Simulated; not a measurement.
# TePb (Fm-3m): thermal expansion from first principles, part 2 of 2

Wanted: α(T), C_P(T) and B(T) of TePb in the quasi-harmonic approximation.

DFT RPBE, scalar-relativistic, plane waves, PAW.

So far. Step 2 (A first coarse run): The start is under 3.7 GPa at this level and looks like an insulator or semiconductor on this mesh. Step 5 (Relaxing to small residual forces and stress): The residual pressure is -7.0e-4 GPa, small enough for phonons. The relaxed cell has a = 6.655 Å (conventional setting).

In doubt: the program warns that the response may not be converged on this k-mesh, which bears on the force constants and all frequencies.

## Step 7: The quasi-harmonic study

Thermal expansion follows from how the free energy of the vibrations (and of the electrons in a metal) changes with strain, so the program makes strained cells, their phonons and a fit in one run.

The input, input.yaml:

```yaml
crystal:
  lattice:
    - [0.0, 3.3275888509, 3.3275888509]
    - [3.3275888509, 0.0, 3.3275888509]
    - [3.3275888509, 3.3275888509, 0.0]
  atoms:
    - { symbol: Te, position: [0.5, 0.5, 0.5] }
    - { symbol: Pb, position: [0.0, 0.0, 0.0] }
kpoints:
  mp_grid: { grid: [8, 8, 8] }
hamiltonian:
  xc: rpbe
scf:
  occupations: { method: fixed }
  lower_state_search: "off"
output:
  eigenvalues: true
phonons:
  method: dfpt
  qmesh: [4, 4, 4]
  temperatures: { t_max: 800.0, t_step: 50 }
  thermal_expansion: {}
```

Launch:

```console
> dft run input.yaml --threads 8 --pin off --max-ram 16384MiB --backend cpu --events-out ev --progress --plain --runs-dir out
```

Numbers of over 12 decimals in the logs are rounded to 6 here.

The program printed:

```text
The last accepted step is kept in <dir> (removed where the run ends without a failure and the disk answers)
Engine: dft, aarch64-unknown-linux-gnu
Pseudopotentials: kind: paw
Pseudopotential: Te, paw, valence charge 16, recommended cutoff 420 eV (normal), Te.paw
Pseudopotential: Pb, paw, valence charge 14, recommended cutoff 420 eV (normal), Pb.paw
Functional definition: RPBE
  parameter kappa = 0.804
  parameter beta = 0.066725
  exchange = rpbe_x(kappa = kappa, mu = beta*pi^2/3)
  correlation = pbe_c(beta = beta)
Crystal: 2 atoms, lattice volume = 73.692 Å³
Basis set: ecut = 487.2 eV, 1807 PW (Γ), exchange–correlation on 72×72×72 points (8 copies of the dense FFT grid, shifted against one another)
Bands: 19, of which v1, the nominal top of the filled ones, is band 15 counted from 1 (14 counted from 0)
Symmetry: 48 space group operations
Space group: Fm-3m (ITA 225), of the structure as read, at distance tolerance 4.2e-5 Å
k-points: 29 of 512
Non-local potential: Te, projectors of the file, l = 0: 2, l = 1: 2, l = 2: 2, l = 3: 2
Non-local potential: Pb, projectors of the file, l = 0: 2, l = 1: 2, l = 2: 2, l = 3: 2
PAW form: soft (Blöchl's): semilocal exchange-correlation on the pseudo side does not see the compensation charge
PAW frozen core: Te, regenerated for the run's functional, and the local potential with it (the file was generated under x = pbe(κ = 0.804, μ = 0.219515), c = pbe(β = 0.066725))
PAW frozen core: Pb, regenerated for the run's functional, and the local potential with it (the file was generated under x = pbe(κ = 0.804, μ = 0.219515), c = pbe(β = 0.066725))
PAW one-centre angular grid: Te, 590 points (default); XC on 64 Gauss nodes
PAW one-centre angular grid: Pb, 590 points (default); XC on 64 Gauss nodes
Initial density: superposition of atomic densities (neutral atoms: chi_scale 0, normalization atom), corrected by the library's trained network
Initial wavefunctions: pseudopotential atomic-orbital guess
Functional: x = rpbe, c = pbe(β = 0.066725)
SCF iter   1: F=—  HF=-18911.354269 eV  |F-HF|=—  |Δ(HF+E_count)|=         —  Δρ=1.79e-3  dr2=2.23e-3  ethr=1.77e-3  ⟨swp⟩=5.0  Hψ=2314  notcnv=0  defer=42
preconditioner: auto → none  [insulator: Δε(μ)=0.969 eV  Ē_g=14.566 eV  n_scr=14 (ndim 8)  ℏωp=19.3 eV  f_vac=0.023  ε∞_Penn≈2.8]
SCF iter   2: F=—  HF=-18911.352085 eV  |F-HF|=—  |Δ(HF+E_count)|=   2.18e-3  Δρ=6.23e-4  dr2=1.73e-4  ethr=7.43e-6  ⟨swp⟩=2.7  Hψ=1321  notcnv=0  defer=51
SCF iter   3: F=—  HF=-18911.352197 eV  |F-HF|=—  |Δ(HF+E_count)|=   1.12e-4  Δρ=3.33e-4  dr2=5.04e-5  ethr=5.77e-7  ⟨swp⟩=2.0  Hψ=1007  notcnv=0  defer=49
[...]
relax step   1: F+E_penalty+E_count = -18911.35227084 eV  Δ(F+E_penalty+E_count) = +0.000e0 eV  max|allowed force component| = 1.906e-29 eV/Å  Δτ_max = 0.0000 Å  (8 SCF iters, accepted)
SCF converged after 8 iterations
Free energy (F): -18911.352271 eV
Harris-Foulkes:  -18911.352271 eV  (|F-HF|=0.00e0)
Internal energy: -18911.352271 eV  (E = F + TS)
E sigma→0 (E₀):  -18911.352271 eV
Fermi energy:    7.474881 eV
--- Per-component energies (eV) ---
  E_band       = -346.072994
  E_kinetic    = 465.901175
  E_local      = -2516.468338  (includes V_loc(G=0)·N_el)
  E_nonlocal   = 38.428601
  E_hartree    = 1306.224914
  E_xc         = -345.138554
  E_vxc        = -235.292385  (∫ρ·V_xc dr)
  E_paw        = -15090.230746  (= ΣΔE_a)
  E_vpaw       = -711.092038  (= ΣTr[D̂ρ^β])
  E_aug_tail   = -0.000017  (compensation charges beyond the density's cutoff)
  E_ewald      = -2770.108398
  E_core_change = 0.039091  (= ΣΔE_core)
  E_smearing   = -0.000000  (= −TS)
  E_closure    = -0.000000  (closes the sum)
  Σ components = -18911.352271   (vs F -18911.352271, Δ=0.00e0)
--- Forces (eV/Å), atoms counted from 1 ---
  atom   1  Te     0.00000000     0.00000000     0.00000000
  atom   2  Pb    -0.00000000     0.00000000     0.00000000
  max |Σ_I F_I| component: 3.34e-29 eV/Å
--- Stress (GPa, compression-positive) ---
       -0.001438      -0.000000       0.000000
        0.000000      -0.001438       0.000000
        0.000000       0.000000      -0.001438
  P = ⅓ Tr σ = -0.0014 GPa (-0.014 kbar)
--- Band table (eV; the first three rows and the last of 29) ---
  k-point 0: bands = [... 11 lower, 1.7075, 6.4405, 6.4405, 6.4405, 11.4825, 11.4825, 11.4825, 13.5157]
  k-point 1: bands = [... 11 lower, 1.3816, 6.4763, 6.4763, 6.6052, 10.7878, 10.9637, 10.9637, 13.3977]
  k-point 2: bands = [... 11 lower, 0.6112, 6.5860, 6.5860, 6.9424, 9.6977, 10.0414, 10.0414, 13.6793]
  k-point 28: bands = [... 11 lower, -0.1919, 4.3009, 4.3009, 7.2411, 9.2748, 12.6763, 12.6763, 14.2229]
── thermal expansion: 3 new cells, 3 in all ──
thermal expansion: relaxation of cell 2
thermal expansion: relaxation of cell 3
── thermal expansion: 2 new cells, 5 in all ──
thermal expansion: relaxation of cell 4
thermal expansion: phonons of cell 4
WARN: thermal expansion: vibrations_at_or_below_zero in the phonons of 1 cell: 4
this run last wrote the structure of step 1 to <dir>
--- Relaxed structure (1 steps of the walk, 1 accepted, 0 SCFs on fresh bases) ---
  F+E_penalty+E_count = -18911.35227084 eV   max|allowed force component| = 1.906e-29 eV/Å
  atoms:
    - { symbol: Te, position: [0.5, 0.5, 0.5] }
    - { symbol: Pb, position: [0.0, 0.0, 0.0] }
--- Thermal expansion: 5 cells in 2 rounds, 0 GPa ---
  no lower state was looked for at cell 4: scf.lower_state_search: off
  not told: vibrations stand at or below zero in cell 4 (0.047 modes a cell, the lowest at -21.9 cm⁻¹): the crystal is at no minimum there, or its k-points are too few: type the crystal that it becomes, another pressure, or a denser kpoints.mp_grid, in a new run
  vibrations_at_or_below_zero in the phonons of 1 cell: 4
Error: vibrations stand at or below zero in cell 4 (0.047 modes a cell, the lowest at -21.9 cm⁻¹): the crystal is at no minimum there, or its k-points are too few: type the crystal that it becomes, another pressure, or a denser kpoints.mp_grid, in a new run
```

Wall time 3 min (8 threads of Arm Neoverse V2, shared host); peak memory 2.3 GiB.

The run ended with an error.

The program's message: “vibrations stand at or below zero in cell 4 (0.047 modes a cell, the lowest at -21.9 cm⁻¹): the crystal is at no minimum there, or its k-points are too few: type the crystal that it becomes, another p …”

## Step 8: Phonons of the refused cell

The study refused this cell, so its phonons are run alone to see which modes are imaginary.

input.yaml, the sections that differ from step 7:

```yaml
phonons:
  method: dfpt
  dielectric: true
  rigid_motions: translations
  qmesh: [4, 4, 4]
  temperatures: { t_max: 1000, t_step: 50 }
  qpath:
    path:
      - [[0.0, 0.0, 0.0], [0.5, 0.0, 0.5], [0.625, 0.25, 0.625]]
      - [[0.375, 0.375, 0.75], [0.0, 0.0, 0.0], [0.5, 0.5, 0.5], [0.5, 0.25, 0.75], [0.5, 0.0, 0.5]]
    npoints: 10
# crystal, kpoints, hamiltonian, scf, output: as in step 7
```

The program printed:

```text
[...]
Crystal: 2 atoms, lattice volume = 73.692 Å³
Basis set: ecut = 420 eV, 1459 PW (Γ), exchange–correlation on 64×64×64 points (8 copies of the dense FFT grid, shifted against one another)
Bands: 19, of which v1, the nominal top of the filled ones, is band 15 counted from 1 (14 counted from 0)
Symmetry: 48 space group operations
k-points: 59 of 512 (irreducible under 8 space group operations, time reversal used)
[...]
SCF iter   1: F=—  HF=-18911.352984 eV  |F-HF|=—  |Δ(HF+E_count)|=         —  Δρ=1.84e-3  dr2=2.30e-3  ethr=1.77e-3  ⟨swp⟩=5.0  Hψ=4703  notcnv=0  defer=90
[...]
SCF iter   8: F=-18911.351004 eV  HF=-18911.351004 eV  |F-HF|=3.64e-12  |Δ(HF+E_count)|=  3.67e-10  Δρ=8.57e-8  dr2=7.38e-12  ethr=1.00e-12  ⟨swp⟩=8.1  Hψ=8267  notcnv=0
SCF 1 converged in 8 iterations: F = -18911.351004 eV  dr2 = 7.38e-12
[...]
DFPT response loops at Γ: preconditioner auto → none (the input reference at scf.mixing.eps_inf says where Resta's filter doesn't serve); β = 0.50; Broyden in place of MSR1
── the response to a field inside a basis, on 12×12×12 k-points: an SCF that follows is theirs, and a resumed run solves both again ──
Bands: 16, of which v1, the nominal top of the filled ones, is band 15 counted from 1 (14 counted from 0)
k-points: 182
[...]
Eigensolver: Dense (182 Hₖ)
SCF iter   1: F=—  HF=-18911.345716 eV  |F-HF|=—  |Δ(HF+E_count)|=         —  Δρ=7.33e-5  dr2=8.67e-7  ethr=1.00e-1
[...]
SCF iter   4: F=-18911.345719 eV  HF=-18911.345719 eV  |F-HF|=7.11e-9  |Δ(HF+E_count)|=   1.94e-8  Δρ=3.08e-6  dr2=2.78e-9  ethr=5.35e-10
SCF 1 converged in 4 iterations: F = -18911.345719 eV  dr2 = 2.78e-9
[...]
WARN: field response: ε∞ stands inside a basis, on 12×12×12 points; the force constants stand on the 8×8×8 k-mesh, whose period is 9.67 times the interband length at k = (0.0000, 0.0000, -0.5000), direct gap 0.965 eV, under 14: take them and everything formed from them as unconverged, and compare with a denser kpoints.mp_grid
NSCF: frozen V_eff on 29 k-points
[...]
DFPT response loops at q = (0, 0, 0.25) (fractional): preconditioner auto → Resta (q_TF=auto, 2.349 Å⁻¹)  ε∞=7.9 (no band partly filled); β = 1.00, the filter's whole step (`scf.mixing.beta` (0.50) is not read by the response loops at its default; to damp them type it under 1.00, their step now; it binds the ground state too); Broyden in place of MSR1
[...]
SCF converged after 8 iterations
Free energy (F): -18911.351004 eV
[...]
Internal energy: -18911.351004 eV  (E = F + TS)
E sigma→0 (E₀):  -18911.351004 eV
Fermi energy:    7.475031 eV
[...]
--- Band table (eV; the first three rows and the last of 59) ---
  k-point 0: bands = [... 11 lower, 1.7077, 6.4405, 6.4405, 6.4405, 11.4826, 11.4826, 11.4826, 13.5159]
  k-point 1: bands = [... 11 lower, 1.3819, 6.4763, 6.4763, 6.6052, 10.7879, 10.9638, 10.9638, 13.3979]
  k-point 2: bands = [... 11 lower, 0.6114, 6.5861, 6.5861, 6.9425, 9.6978, 10.0415, 10.0415, 13.6795]
  k-point 58: bands = [... 11 lower, -0.1917, 4.3010, 4.3010, 7.2411, 9.2749, 12.6764, 12.6764, 14.2231]
--- Phonons (Γ-DFPT): 2 representative perturbations + reference, on 59 of 512 k-points (Σ response iterations 7) ---
  k mesh reduced under 8 symmetry operations, with k and −k counted as one. Each operation leaves every solved perturbation unchanged. A smaller set is not considered because the run solves the response to a homogeneous field
  ASR residual: 7.965e-5 → 0.000e0 eV/Å²; symmetrization residual: 2.428e-7 eV/Å²
  ASR residual per site (eV/Å²): 7.96e-5 2.45e-5
  Γ frequencies (cm⁻¹): -21.77 -21.77 -21.77 0.00 0.00 0.00
  ε∞ (high-frequency dielectric tensor):
       23.915799     0.000000    -0.000000
        0.000000    23.915799    -0.000000
       -0.000000    -0.000000    23.915799
  softest optical mode at Γ: -21.77 cm⁻¹; the repairs (sum rule, projections) moved no ω² at Γ by more than (0.42 cm⁻¹)²
  Born effective charges Z* (e; rows j = field, columns β = displacement):
    site 0:
        -5.64948   -0.00000   -0.00000
         0.00000   -5.64948   -0.00000
        -0.00000   -0.00000   -5.64948
    site 1:
         5.64948    0.00000    0.00000
        -0.00000    5.64948    0.00000
         0.00000    0.00000    5.64948
  Z* charge neutrality: 4.226e-3 e pre-enforcement
  solved inside a basis spanned on kpoints, on 12×12×12 k-points transformed towards the longest dipole: ε∞ is read to err by 9.8e-2, Z* by 3.5e-2 e (field_mesh: kpoints solves on kpoints); Z* is corrected for what the basis lacks
  optical modes at Γ without the LO–TO term, one row a degenerate level:
      ω (cm⁻¹)  modes    IR ((D/Å)²/amu)
        -21.77      3            27.9734
  optical modes at Γ + LO–TO along q̂ = [1.0000, 0.0000, 0.0000]:
      ω (cm⁻¹)  modes    IR ((D/Å)²/amu)
        -21.77      2            18.6489
        103.97      1             9.3245
  optical modes at Γ + LO–TO along q̂ = [0.0000, 1.0000, 0.0000]:
      ω (cm⁻¹)  modes    IR ((D/Å)²/amu)
        -21.77      2            18.6489
        103.97      1             9.3245
  optical modes at Γ + LO–TO along q̂ = [0.0000, 0.0000, 1.0000]:
      ω (cm⁻¹)  modes    IR ((D/Å)²/amu)
        -21.77      2            18.6489
        103.97      1             9.3245
--- Phonons (arbitrary-q DFPT): 8 irreducible q on the 4×4×4 mesh ---
  q = [0.0000, 0.0000, 0.0000] (star 1, of the zone-centre solve; hermiticity 3.53e-6, symmetrization 3.06e-11): -21.77 -21.77 -21.77 -0.00 0.00 0.00
  q = [0.0000, 0.0000, 0.2500] (star 8, 2 solved perturbations on 288 of 512 k-point pairs; hermiticity 2.88e-5, symmetrization 1.03e-7): 32.03 32.03 51.96 72.20 72.20 107.70
[...]
q = [0.0000, 0.2500, 0.2500] (star 6, 4 solved perturbations in 528 linear systems a pass and spin channel, the states on 164 of 512 k-point pairs; hermiticity 1.63e-5, symmetrization 3.68e-8): 18.69 18.69 40.19 40.19 60.69 91.92
[...]
sum rule: each row above includes the acoustic sum rule's correction from the zone centre's row sums; it moved no ω² by more than (0.41 cm⁻¹)²
  mesh force constants: q→R imaginary residual 4.06e-19; ASR residual 7.965e-5 → 0.000e0 eV/Å²; symmetrization residual 1.776e-15 eV/Å²
  interpolated dispersion: 63 rows × 6 modes
  density of states and harmonic sums: on the 16×16×16 q-mesh, interpolated from the force constants of a 4×4×4 supercell (with the dipole–dipole term)
  largest difference from the sums on the solved wave vectors: F 1.95e-2 eV, S 2.68e-5 and C_V 7.36e-6 eV/K
  zero-point energy: 0.021610 eV/cell   skipped modes (ω ≤ 0): 10, of them read as no rigid motion or as one in doubt: 7 (7.568e-3 modes/cell left out, lowest -21.77 cm⁻¹)   left out of the sums: 1.38e-3 of the cell's modes: C_V's classical limit lies that fraction below 3 k_B per atom; for a crystal, a wire or a layer, F and S can be off by more, and a phonons.interpolated_qmesh denser along its periods is the remedy for the sampling
```

Wall time 94 s (8 threads); peak memory 1.9 GiB; 12 min of CPU time.

Numbers from this step:

```yaml
gamma_frequencies: -21.77, -21.77, -21.77, 0, 0, 0 cm⁻¹ (negative: imaginary)
lowest_frequency_on_the_path: -21.77 cm⁻¹
point_group: m-3m
highest_frequency: 108.2 cm⁻¹
```

ε∞:

```
23.92  0.00  0.00
 0.00 23.92  0.00
 0.00  0.00 23.92
```

Born charge (rows field, columns displacement) (e), principal values of the symmetric part by kind of site:

```
atom  atoms with these values    low  middle   high   mean
 Te1                        1  -5.65   -5.65  -5.65  -5.65
 Pb2                        1   5.65    5.65   5.65   5.65
```

In full for Te1:

```
-5.65  0.00  0.00
 0.00 -5.65  0.00
 0.00  0.00 -5.65
```

LO-TO term included. Phonon branches along the path, in cm⁻¹:

```
    point  branch 1  branch 2  branch 3  branch 4  branch 5  branch 6
        Γ       -22       -22         0         0         0       104
        X        17        17        24        49        49        61
        U        30        32        50        60        70        86
jump to K        30        32        50        60        70        86
        Γ       -22       -22         0         0         0       104
        L        48        48        84        84        84        98
        W        27        27        57        57        58        87
        X        17        17        24        49        49        61
```

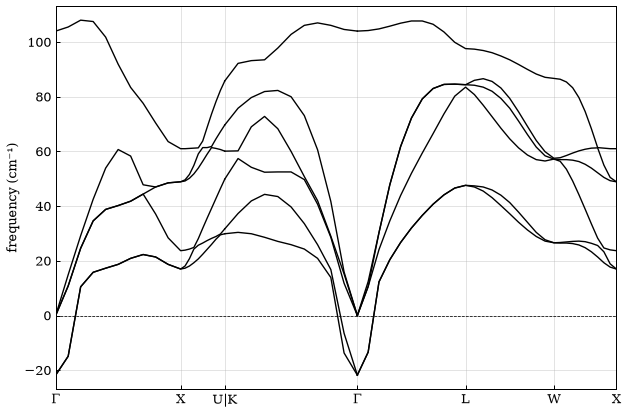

Phonon branches along the path.

Tetrahedra on 16 16 16, mean over bins of 2 cm⁻¹. Phonon density of states against wavenumber; read off at these points:

```
wavenumber (cm⁻¹)  phonon density of states (1/cm⁻¹/cell)
            -21.0                                       0
            -13.0                                  2.2e-4
             -5.0                                  4.1e-4
              1.0                                  5.8e-4
              9.0                                  9.8e-4
             17.0                                 0.00753
             25.0                                  0.0593
             29.0                                   0.131
             33.0                                  0.0969
             41.0                                  0.0779
             47.0                                  0.0542
             55.0                                  0.0848
             61.0                                   0.102
             63.0                                  0.0906
             71.0                                  0.0738
             79.0                                  0.0737
             81.0                                  0.0845
             87.0                                  0.0351
             93.0                                  0.0582
            101.0                                  0.0219
            107.0                                  0.0326
            109.0                                  4.0e-5
```

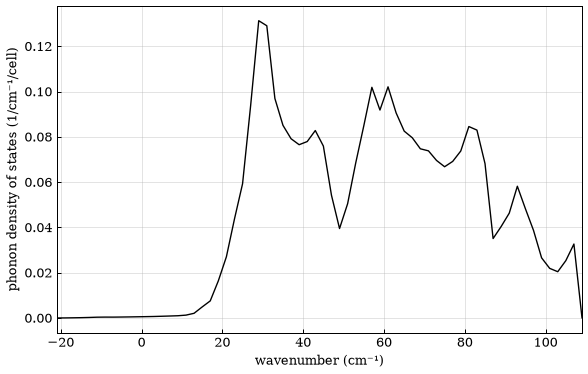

Phonon density of states against wavenumber.

No LO-TO term. Modes at Γ, with each element's share of the kinetic energy (negative means imaginary):

```
mode  frequency (cm⁻¹)  symmetry  Te %  Pb %
   1             -21.8       T1u    62    38
   2             -21.8       T1u    62    38
   3             -21.8       T1u    62    38
   4               0.0       T1u    38    62
   5               0.0       T1u    38    62
   6               0.0       T1u    38    62
```

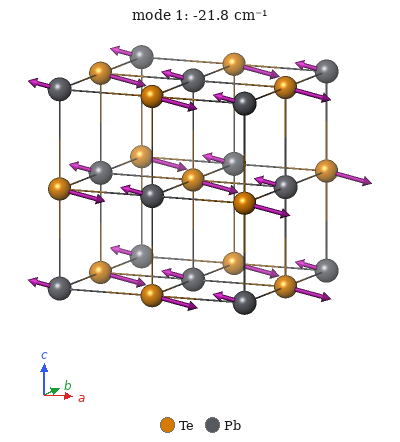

Displacement patterns of mode 1 at Γ; arrows are exaggerated. Some periodic images of atoms are drawn too.

The modes has structure finer than the step of the table below, so its rows give means over 10 cm⁻¹, whole bins alone (the curve runs from -31.8 to 121 cm⁻¹). Peaks (cm⁻¹: height): Pb 29.9: 0.113; Te 56.9: 0.0652, 81.9: 0.0696.

Phonopy on the run's constants, 15x15x15 mesh, Gaussian sigma 2.0 cm⁻¹. Modes against wavenumber; means over each step; values in 1/cm⁻¹/cell:

```
wavenumber (cm⁻¹)       Pb       Te
              -20   3.2e-5   5.2e-5
              -10   5.7e-4   7.7e-5
                0   2.2e-4   4.2e-5
               10  0.00169   3.1e-4
               20   0.0261  0.00213
               30   0.0941  0.00624
               40   0.0681   0.0112
               50   0.0284   0.0336
               60   0.0290   0.0624
               70   0.0251   0.0476
               80   0.0142   0.0606
               90  0.00457   0.0447
              100  0.00500   0.0246
              110  0.00292  0.00643
```

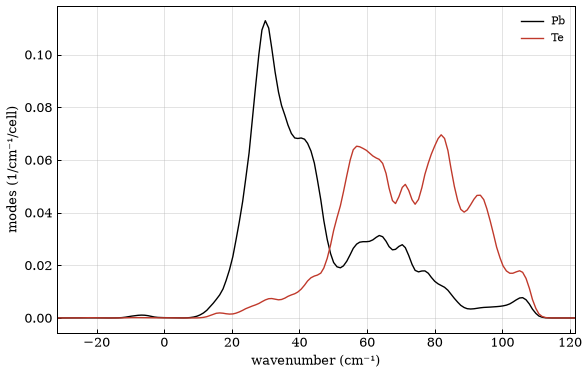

Modes against wavenumber.

The lowest solved frequency is -21.8 cm⁻¹, so the cell is unstable here and gives no valid free energy.

## Step 9: Summary of results

| Property | Result |
| --- | --- |
| lowest frequency at the solved wavevectors | -21.8 cm⁻¹ |

What this shows: With imaginary harmonic modes at the relaxed cell the quasi-harmonic free energy is undefined, so no expansion is obtained for this phase at this level. The softest solved mode is 22i cm⁻¹ at q = (0, 0, 0), and 1 of 8 solved wavevectors carry a mode beyond 8i cm⁻¹. The starting cell comes from a crystallographic database, so the instability may belong to the level of theory or to the 0 K harmonic picture and not to the crystal; this functional changes the volume by +9 % against that cell. The log warns that the k-mesh is coarse for the response calculation and asks for a check on a denser one. The PAW files were made for PBE and are used here under another functional, for which the program regenerates the frozen cores. The cell of these runs is 9 % larger in volume than the database cell; frequencies and all that rests on them shift with it.

[Logs are printed without paths, hosts, clocks, repeated set-up lines and the standing remarks that a program may print on its own settings, such as how far it seeks lower states.]

[Hosts, paths, dates, database ids (printed as entryN), source tags and the programs' standing remarks are cut or masked in the printed files.]

[A step with changed settings may run another functional than the one named; its input shows which.]

[Pressures of single members of a volume series are the stress at the run's cutoff; with an incomplete basis they can lie off −dE/dV of the same runs, and they are not shown converged.]
